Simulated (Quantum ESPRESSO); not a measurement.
# Angle-resolved view of monolayer T-TaS2, part 3 of 3

Aim: the bands that angle-resolved photoemission would see on monolayer T-TaS2, and the vacuum level. The plain 1×1 cell leaves out the charge-density wave that the real sheet forms. Spin–orbit coupling is left out of the bands unless a step names it.

Quantum ESPRESSO 7.5; DFT, PBEsol, plane waves, ultrasoft GBRV pseudopotentials, scalar-relativistic.

So far: The starting structure; Relaxing the atoms; Self-consistent run; Planar potential and vacuum level.

## (5) Bands by layer

The bands are solved at chosen points on the fixed potential, and their plane-wave coefficients give each state's share by layer.

Input file bands.in:

```
&control
  calculation = 'bands'
  prefix = 'pes'
  outdir = './tmp'
  pseudo_dir = './pp'
  verbosity = 'high'
/
&system
  ibrav = 0
  nat = 3
  ntyp = 2
  ecutwfc = 40.0
  ecutrho = 200.0
  occupations = 'smearing'
  nbnd = 21
  smearing = 'fd'
  degauss = 0.00147
  nspin = 2
  starting_magnetization(2) = -0.046
/
&electrons
  conv_thr = 1.8e-08
  mixing_beta = 0.3
  electron_maxstep = 120
  mixing_mode = 'local-TF'
  diago_full_acc = .true.
/
ATOMIC_SPECIES
S 32.0600 s_pbesol_v1.4.uspp.F.UPF
Ta 180.9479 ta_pbesol_v1.uspp.F.UPF
CELL_PARAMETERS angstrom
 3.350000240 0.000000000 0.000000000
 -1.675000120 2.901183960 0.000000000
 0.000000000 0.000000000 17.930001930
ATOMIC_POSITIONS crystal
S 0.333333330 0.666666670 0.584175410
Ta 0.000000000 0.000000000 0.500000000
S 0.666666670 0.333333330 0.415824590
K_POINTS crystal
48
 0.33333333 0.33333333 0.00000000 1
 0.31666667 0.31666667 0.00000000 1
 0.30000000 0.30000000 0.00000000 1
 0.28333333 0.28333333 0.00000000 1
 0.26666667 0.26666667 0.00000000 1
 0.25000000 0.25000000 0.00000000 1
 ! [... 40 more points ...]
 0.36666667 0.26666667 0.00000000 1
 0.35000000 0.30000000 0.00000000 1
```

On the command line:

```console
> OMP_NUM_THREADS=1 mpirun -n 4 pw.x -nk 4 -in bands.in > bands.out
```

Output:

```text
[banner, memory and clock lines left out]
Program PWSCF v.7.5 starts

          URL

     Atomic positions and unit cell read from directory:
     ./tmp/pes.save/

     Message from routine setup:
     using ibrav=0 with symmetry is DISCOURAGED, use correct ibrav instead

     G-vector sticks info

     bravais-lattice index     =            0
     lattice parameter (alat)  =       6.3306  a.u.
     unit-cell volume          =    1175.9722 (a.u.)^3
     number of atoms/cell      =            3
     number of atomic types    =            2
     number of electrons       =        25.00
     number of Kohn-Sham states=           21
     kinetic-energy cutoff     =      40.0000  Ry
     charge density cutoff     =     200.0000  Ry
     Exchange-correlation= SLA  PW   PSX  PSC
                           (   1   4  10   8   0   0   0)

     celldm(1)=   6.330583  celldm(2)=   0.000000  celldm(3)=   0.000000
     celldm(4)=   0.000000  celldm(5)=   0.000000  celldm(6)=   0.000000

     crystal axes: (cart. coord. in units of alat)
               a(1) = (   1.000000   0.000000   0.000000 )
               a(2) = (  -0.500000   0.866025   0.000000 )
               a(3) = (   0.000000   0.000000   5.352239 )

     reciprocal axes: (cart. coord. in units 2 pi/alat)
               b(1) = (  1.000000  0.577351 -0.000000 )
               b(2) = (  0.000000  1.154701  0.000000 )
               b(3) = (  0.000000 -0.000000  0.186838 )

     PseudoPot. # 1 for S  read from file:
     ./pp/s_pbesol_v1.4.uspp.F.UPF
     Pseudo is Ultrasoft + core correction, Zval =  6.0
     Generated by new atomic code, or converted to UPF format
     Using radial grid of  907 points,  6 beta functions with:
                l(1) =   0
                l(2) =   0
                l(3) =   1
                l(4) =   1
                l(5) =   2
                l(6) =   2
     Q(r) pseudized with  8 coefficients,  rinner =    1.300   1.300   1.300
                                                       1.300   1.300

     PseudoPot. # 2 for Ta read from file:
     ./pp/ta_pbesol_v1.uspp.F.UPF
     Pseudo is Ultrasoft + core correction, Zval = 13.0
     Generated by new atomic code, or converted to UPF format
     Using radial grid of  921 points,  7 beta functions with:
                l(1) =   0
                l(2) =   0
                l(3) =   1
                l(4) =   1
                l(5) =   2
                l(6) =   2
                l(7) =   3
     Q(r) pseudized with  6 coefficients,  rinner =    1.300   1.300   1.300
                                                       1.300   1.300   1.300
                                                       1.300

     atomic species   valence    mass     pseudopotential
     S                 6.00    32.06000     S ( 1.00)
     Ta               13.00   180.94790     Ta( 1.00)

     Starting magnetic structure
     atomic species   magnetization
     S               0.000
     Ta             -0.046

     12 Sym. Ops., with inversion, found

                                    s                        frac. trans.

      isym =  1     identity

 cryst.   s( 1) = (     1          0          0      )
                  (     0          1          0      )
                  (     0          0          1      )

 cart.    s( 1) = (  1.0000000  0.0000000  0.0000000 )
                  (  0.0000000  1.0000000  0.0000000 )
                  (  0.0000000  0.0000000  1.0000000 )

      isym =  2     180 deg rotation - cart. axis [1,0,0]

 cryst.   s( 2) = (     1          0          0      )
                  (    -1         -1          0      )
                  (     0          0         -1      )

 cart.    s( 2) = (  1.0000000  0.0000000  0.0000000 )
                  (  0.0000000 -1.0000000  0.0000000 )
                  (  0.0000000  0.0000000 -1.0000000 )

      isym =  3     120 deg rotation - cryst. axis [0,0,1]

 cryst.   s( 3) = (     0          1          0      )
                  (    -1         -1          0      )
                  (     0          0          1      )

 cart.    s( 3) = ( -0.5000000 -0.8660258  0.0000000 )
[...]
isym =  4     120 deg rotation - cryst. axis [0,0,-1]

 cryst.   s( 4) = (    -1         -1          0      )
[...]
cart.    s( 4) = ( -0.5000000  0.8660258  0.0000000 )
[...]
isym =  5     180 deg rotation - cryst. axis [0,1,0]

 cryst.   s( 5) = (    -1         -1          0      )
[...]
cart.    s( 5) = ( -0.5000000 -0.8660258  0.0000000 )
[...]
isym =  6     180 deg rotation - cryst. axis [1,1,0]

 cryst.   s( 6) = (     0          1          0      )
[...]
cart.    s( 6) = ( -0.5000000  0.8660258  0.0000000 )
[...]
isym =  7     inversion

 cryst.   s( 7) = (    -1          0          0      )
[...]
cart.    s( 7) = ( -1.0000000  0.0000000  0.0000000 )
[...]
isym =  8     inv. 180 deg rotation - cart. axis [1,0,0]

 cryst.   s( 8) = (    -1          0          0      )
[...]
cart.    s( 8) = ( -1.0000000  0.0000000  0.0000000 )
[...]
isym =  9     inv. 120 deg rotation - cryst. axis [0,0,1]

 cryst.   s( 9) = (     0         -1          0      )
[...]
k(    5) = (   0.2666667   0.4618804   0.0000000), wk =   0.0208333
        k(    6) = (   0.2500000   0.4330129   0.0000000), wk =   0.0208333
        k(    7) = (   0.2333333   0.4041454   0.0000000), wk =   0.0208333
        k(    8) = (   0.2166667   0.3752779   0.0000000), wk =   0.0208333
        k(    9) = (   0.2000000   0.3464103   0.0000000), wk =   0.0208333
        k(   10) = (   0.1833333   0.3175428   0.0000000), wk =   0.0208333
[...]
cryst. coord.
[...]
k(   44) = (   0.4166667   0.1666667   0.0000000), wk =   0.0208333
        k(   45) = (   0.4000000   0.2000000   0.0000000), wk =   0.0208333
        k(   46) = (   0.3833333   0.2333333   0.0000000), wk =   0.0208333
        k(   47) = (   0.3666667   0.2666667   0.0000000), wk =   0.0208333
        k(   48) = (   0.3500000   0.3000000   0.0000000), wk =   0.0208333

     Dense  grid:    56259 G-vectors     FFT dimensions: (  30,  30, 160)

     Smooth grid:    40187 G-vectors     FFT dimensions: (  25,  25, 144)

     Dynamical RAM for                 wfc:       1.61 MB

     Dynamical RAM for     wfc (w. buffer):       1.61 MB

     Dynamical RAM for           str. fact:       1.72 MB

     Dynamical RAM for           local pot:       0.00 MB

     Dynamical RAM for          nlocal pot:       4.68 MB

     Dynamical RAM for                qrad:       4.24 MB

     Dynamical RAM for          rho,v,vnew:      11.74 MB

     Dynamical RAM for           G-vectors:       3.53 MB

     Dynamical RAM for          h,s,v(r/c):       0.08 MB

     Dynamical RAM for          <psi|beta>:       0.02 MB

     Dynamical RAM for                 psi:       3.22 MB

     Dynamical RAM for                hpsi:       3.22 MB

     Dynamical RAM for                spsi:       3.22 MB

     Dynamical RAM for      wfcinit/wfcrot:       3.23 MB

     Dynamical RAM for           addusdens:      77.47 MB

     Generating pointlists ...
     new r_m :   0.3021 (alat units)  1.9124 (a.u.) for type    1
     new r_m :   0.3021 (alat units)  1.9124 (a.u.) for type    2

     The potential is recalculated from file :
     ./tmp/pes.save/charge-density

     negative rho (up, down):  4.701E-02 4.701E-02
     Starting wfcs are   21 randomized atomic wfcs

     Band Structure Calculation
     Davidson diagonalization with overlap

     Computing kpt #:     1  of    24 on this pool

     Computing kpt #:     2  of    24 on this pool

     Computing kpt #:     3  of    24 on this pool

     Computing kpt #:     4  of    24 on this pool

     Computing kpt #:     5  of    24 on this pool

     Computing kpt #:     6  of    24 on this pool

     Computing kpt #:     7  of    24 on this pool

     Computing kpt #:     8  of    24 on this pool

     Computing kpt #:     9  of    24 on this pool

     Computing kpt #:    10  of    24 on this pool

[...]
Computing kpt #:    20  of    24 on this pool

     Computing kpt #:    21  of    24 on this pool

     Computing kpt #:    22  of    24 on this pool

     Computing kpt #:    23  of    24 on this pool

     Computing kpt #:    24  of    24 on this pool

     ethr =  7.20E-11,  avg # of iterations = 58.1

     End of band structure calculation

 ------ SPIN UP ------------

          k = 0.3333 0.5774 0.0000 (  4986 PWs)   bands (ev):

   -68.7273 -35.3651 -35.3651 -35.1279 -12.7575 -12.7575  -5.4861  -5.3215
    -5.3215  -3.5751  -3.5751  -3.4146   1.3786   1.7411   1.7411   4.4954
     4.4954   6.5164   8.4253   8.4977   8.4977

          k = 0.3167 0.5485 0.0000 (  4982 PWs)   bands (ev):

   -68.7274 -35.3789 -35.3496 -35.1282 -12.7974 -12.7293  -5.6270  -5.3236
    -5.1423  -3.6650  -3.5555  -3.3463   1.2974   1.6107   1.9684   4.2390
     4.7590   6.5243   8.1614   8.3048   8.8658

          k = 0.3000 0.5196 0.0000 (  4994 PWs)   bands (ev):

   -68.7275 -35.3899 -35.3338 -35.1290 -12.8373 -12.7273  -5.7693  -5.3157
    -4.9005  -3.7722  -3.5721  -3.2262   1.1794   1.4872   2.2479   3.9948
     5.0277   6.5443   7.8782   8.0377   9.1383

          k = 0.2833 0.4907 0.0000 (  5000 PWs)   bands (ev):

   -68.7279 -35.3971 -35.3179 -35.1304 -12.8764 -12.7557  -5.8513  -5.3034
    -4.6572  -3.8529  -3.6290  -3.0876   1.0714   1.3721   2.5049   3.7890
     5.2742   6.5734   7.6210   7.7559   8.7504

          k = 0.2667 0.4619 0.0000 (  5004 PWs)   bands (ev):

   -68.7283 -35.4002 -35.3020 -35.1324 -12.9140 -12.8164  -5.8672  -5.2926
    -4.4232  -3.8931  -3.7236  -2.9357   0.9713   1.2657   2.6991   3.6443
     5.4587   6.6126   7.4152   7.5102   8.3309

          k = 0.2500 0.4330 0.0000 (  5004 PWs)   bands (ev):

[...]
5.5307   6.6629   7.2875   7.3288   7.9625

          k = 0.2333 0.4041 0.0000 (  5008 PWs)   bands (ev):

[...]
5.4597   6.7128   7.1893   7.2251   7.6966

          k = 0.2167 0.3753 0.0000 (  5016 PWs)   bands (ev):

[...]
5.2687   6.6925   7.0676   7.1401   7.5618

          k = 0.2000 0.3464 0.0000 (  5016 PWs)   bands (ev):

[...]
5.0059   6.4979   6.9575   7.0786   7.4051

          k = 0.1833 0.3175 0.0000 (  5025 PWs)   bands (ev):

[...]
4.7101   6.2253   6.6999   7.1479   7.2037

[...]
------ SPIN DOWN ----------

[...]
k = 0.4167 0.4330 0.0000 (  4996 PWs)   bands (ev):

[...]
5.1025   6.2543   6.6863   8.2408   8.5703

          k = 0.4000 0.4619 0.0000 (  4984 PWs)   bands (ev):

[...]
5.1195   6.6777   6.6794   8.2662   8.8493

          k = 0.3833 0.4907 0.0000 (  4976 PWs)   bands (ev):

[...]
-4.5437  -3.7602  -3.7272  -3.0650   0.6932   2.1256   2.1499   3.9481
     5.0663   6.6240   7.1213   8.3822   8.9735

          k = 0.3667 0.5196 0.0000 (  4980 PWs)   bands (ev):

   -68.7269 -35.3933 -35.3301 -35.1278 -12.8696 -12.6816  -5.8729  -5.2728
    -4.8473  -3.6888  -3.6809  -3.1973   0.9709   1.9422   2.0069   4.0695
     4.9356   6.5642   7.5749   8.5109   8.9319

          k = 0.3500 0.5485 0.0000 (  4972 PWs)   bands (ev):

   -68.7268 -35.3791 -35.3480 -35.1273 -12.8063 -12.7186  -5.6533  -5.3050
    -5.1344  -3.6216  -3.6113  -3.3329   1.2370   1.7665   1.8760   4.2590
     4.7373   6.5276   8.0278   8.5678   8.7300

     XML data file, pseudopotentials, collected wavefunctions

                                        0.00s GPU  (    1372 calls)
```

The job ended after 43 s (4 MPI ranks of Arm Neoverse V1, shared host).

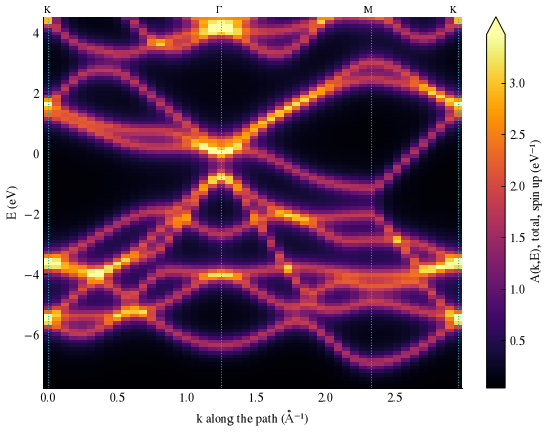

A(k,E), total, spin up over k along the path and E. Zero: Fermi level.

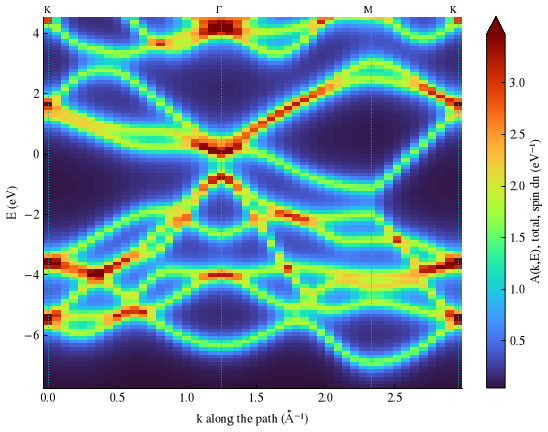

A(k,E), total, spin dn over k along the path and E. Zero: Fermi level.

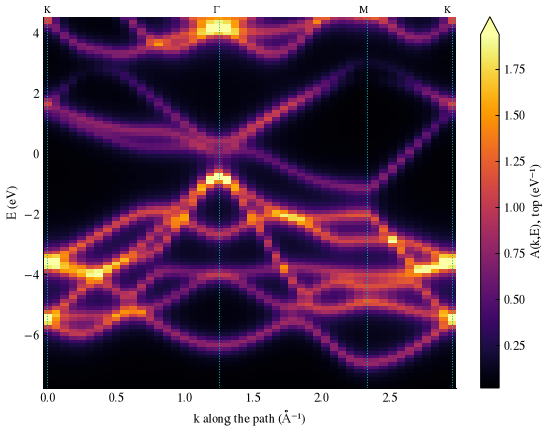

A(k,E), top over k along the path and E. Zero: Fermi level.

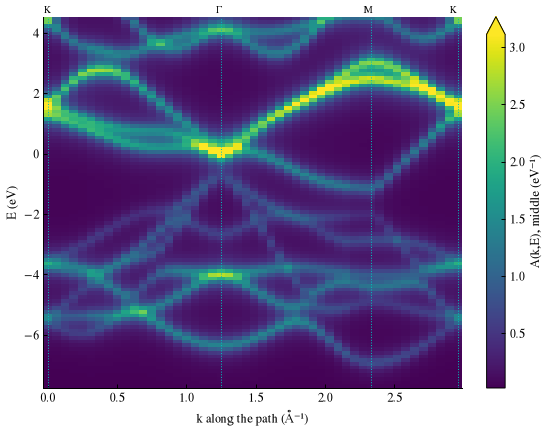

A(k,E), middle over k along the path and E. Zero: Fermi level.

Peaks of A(k,E) at the labelled points: for each region the eleven nearest the zero at most, each over 6 % of that point's highest, and the highest may be left out; weight and spread sum the levels within three half widths or 0.3 eV, so near peaks share levels. Peaks of the spectral function, the first 40 of 58 rows:

```csv
point,weight on,E (eV),A (1/eV),weight near the peak,rms spread of levels (eV)
K,total,-5.44,8.543,6,0.078
K,total,-3.62,8.587,6,0.076
K,total,1.64,7.176,6,0.171
K,total,4.42,6.407,4,0
K,top,-5.44,2.328,1.651,0.079
K,top,-3.6,2.601,1.859,0.079
K,top,1.66,1.081,0.761,0.13
K,top,4.42,1.18,0.737,0
K,middle,-5.42,1.531,1.034,0.07
K,middle,-3.66,1.984,1.269,0.044
K,middle,1.34,2.793,3.275,0.175
K,middle,1.64,3.754,3.275,0.175
K,middle,4.42,2.672,1.666,0
Γ,total,-6.34,3.26,2,0
Γ,total,-4,6.508,4,0
Γ,total,-2.66,3.462,2,0
Γ,total,-0.78,6.902,4,0
Γ,total,0.04,7.499,6,0.179
Γ,total,4.14,8.842,8,0.223
Γ,top,-6.34,0.775,0.478,0
Γ,top,-4,1.02,0.617,0
Γ,top,-2.66,0.969,0.573,0
Γ,top,-0.78,2.308,1.411,0
Γ,top,0.06,0.708,0.683,0.184
Γ,top,0.4,0.847,0.683,0.184
Γ,top,4.14,2.461,2.294,0.23
Γ,middle,-6.34,1.39,0.857,0
Γ,middle,-4,2.779,1.726,0
Γ,middle,-2.66,0.61,0.324,0
Γ,middle,-0.74,0.62,0.213,0
Γ,middle,0.04,4.156,3.028,0.148
Γ,middle,4.1,2.366,1.624,0.158
M,total,-6.92,3.27,2,0
M,total,-4.9,3.85,4,0.255
M,total,-4.4,4.347,6,0.375
M,total,-4.02,4.138,4,0.203
M,total,-2.86,3.595,2,0
M,total,-2.02,3.602,2,0
M,total,-1.14,3.449,2,0
M,total,2.46,3.644,4,0.281
```

States with weight above 0.08 nearest the zero at K of the zone, within the window kept, -6.9 to 4.5 eV (levels that the program groups as degenerate share a row):

```csv
E (eV),"weight, total","weight, top","weight, middle",spin
-3.66,2.00,0.54,0.58,down
-3.66,2.00,0.54,0.58,up
-3.50,1.00,0.39,0.05,down
-3.50,1.00,0.39,0.05,up
1.29,1.00,0.06,0.61,up
1.29,1.00,0.06,0.61,down
1.66,2.00,0.32,1.03,up
1.66,2.00,0.32,1.03,down
4.41,2.00,0.37,0.83,up
4.41,2.00,0.37,0.83,down
```

States with weight above 0.08 nearest the zero at Γ of the zone, within the window kept, -6.9 to 4.5 eV (levels that the program groups as degenerate share a row):

```csv
E (eV),"weight, total","weight, top","weight, middle",spin
-4.01,2.00,0.31,0.86,down
-4.01,2.00,0.31,0.86,up
-2.67,1.00,0.29,0.16,down
-2.67,1.00,0.29,0.16,up
-0.78,2.00,0.70,0.11,down
-0.78,2.00,0.70,0.11,up
0.04,2.00,0.13,1.23,up
0.04,2.00,0.13,1.23,down
0.42,1.00,0.21,0.28,up
0.42,1.00,0.21,0.28,down
```

States with weight above 0.08 nearest the zero at M of the zone, within the window kept, -6.9 to 4.5 eV (levels that the program groups as degenerate share a row):

```csv
E (eV),"weight, total","weight, top","weight, middle",spin
-2.86,1.00,0.30,0.20,down
-2.86,1.00,0.30,0.20,up
-2.02,1.00,0.35,0.09,down
-2.02,1.00,0.35,0.09,up
-1.14,1.00,0.20,0.33,up
-1.14,1.00,0.20,0.33,down
2.46,1.00,0.01,0.85,up
2.46,1.00,0.01,0.85,down
3.02,1.00,0.04,0.70,up
3.02,1.00,0.04,0.70,down
```

## (6) Outcome

- work function: 5.04 eV

**Reading.** The Fermi level of monolayer T-TaS2 lies 5.04 eV below the vacuum. This material forms a charge-density wave below an ordering temperature, which the 1×1 cell can't hold. The k-mesh is coarse for a metal, so the DOS at the Fermi level and fine peaks carry mesh artefacts. The in-plane lattice is the parent's, not this functional's own. Small or evenly spaced maxima in the DOS and spectra can be ripples of the k-mesh. Spin–orbit coupling is left out, which matters for the heavy atoms here.

[Logs are printed without paths, hosts, clocks, repeated set-up lines and the standing remarks that a program may print on its own settings, such as how far it seeks lower states.]

[Hosts, paths, dates, database ids (printed as entryN), source tags and the programs' standing remarks are cut or masked in the printed files.]

[Maps of the electrostatic potential energy from the unnamed code leave out the sawtooth potential of an applied field or a dipole correction, so their vacuum need not be flat; work functions include it.]
